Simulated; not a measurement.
C$_{2}$H$_{4}$SSi: single-point calculation

System: C$_{2}$H$_{4}$SSi.
Method: RKS PBE-D4/def2-TZVPP.

The geometry comes from this level: PBE0-D4/def2-TZVP.

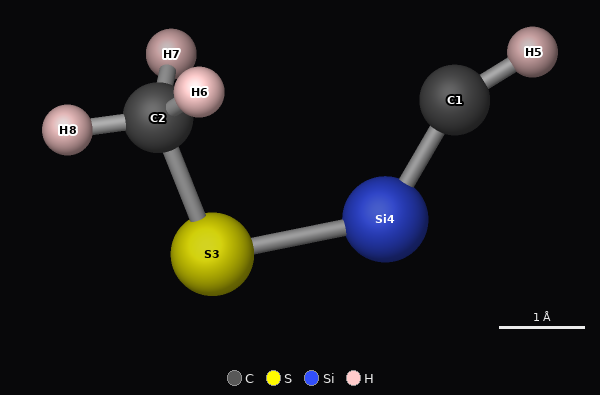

*The structure (ball-and-stick view, seen at a tilt; atoms are numbered from 1 in the order of the input).*

Bond lengths as drawn: C–H 1.08 to 1.09 Å, C–S 1.82 Å, C–Si 1.64 Å and S–Si 2.10 Å.

**Results in brief**

| quantity | value |
| --- | --- |
| outcome | converged |
| total energy | −20839.0457 eV |
| mean-field energy | −20838.8468 eV |
| dispersion energy | −0.1989 eV |
| SCF solution under orbital rotations | stable |
| hardware | 2 threads of Arm Neoverse V2, 23 GiB of memory available, shared host |
| wall time | 1.9 s (CPU time 3.7 s) |
| peak memory | 0.23 GiB |

**Input file**
```yaml
crystal:
  periodic: [false, false, false]
  atoms:
    - {symbol: C, position_ang: [1.828009, 1.266277, -0.093697]}
    - {symbol: C, position_ang: [-1.215827, -0.583998, -0.098595]}
    - {symbol: S, position_ang: [0.039298, -1.432646, 0.908846]}
    - {symbol: Si, position_ang: [1.690319, -0.145542, 0.734010]}
    - {symbol: H, position_ang: [2.409937, 2.119189, -0.404412]}
    - {symbol: H, position_ang: [-1.425819, 0.400187, 0.313611]}
    - {symbol: H, position_ang: [-0.876433, -0.498950, -1.128259]}
    - {symbol: H, position_ang: [-2.109616, -1.207491, -0.050346]}
basis:
  gaussian: {orbitals: def2-TZVPP}
hamiltonian: {xc: pbe, dispersion: d4}
```

Run as:
```bash
dft run in.yaml --threads 2 --pin off --events-out ev --progress --plain --max-ram 4352MiB
```

**Output**
```
Functional definition: PBE
  name "PBE"
  cite "Perdew, Burke & Ernzerhof, Phys. Rev. Lett. 77, 3865 (1996) doi:10.1103/PhysRevLett.77.3865"
  parent pbe
  parameter kappa = 0.804
  parameter beta = 0.06672455060314922
  exchange = pbe_x(kappa = kappa, mu = beta*pi^2/3)
  correlation = pbe_c(beta = beta)
1168 factors; their error is unknown
mean field evaluation 1: about -20811.6072 eV, gradient 1.0e2 eV
mean field evaluation 2: about -20651.8165 eV, gradient 2.0e2 eV
mean field evaluation 4: about -20826.5050 eV, gradient 5.9e1 eV
mean field evaluation 8: about -20838.8763 eV, gradient 8.0e-1 eV
mean field evaluation 16: about -20838.8468 eV, gradient 2.6e-3 eV
mean field -20838.84679190 eV, -765.8134945246 hartree, gradient 5.1e-5 eV, S^2 0.000000; 0 other end points of the search recorded, 0 dependent functions left out
reference -20838.84683020 eV, -765.8134959322 hartree; 23, 23 occupied and 179, 179 virtual orbitals, 1168 factors
Total energy: -20839.04574250 eV, -765.8208058243 hartree
```
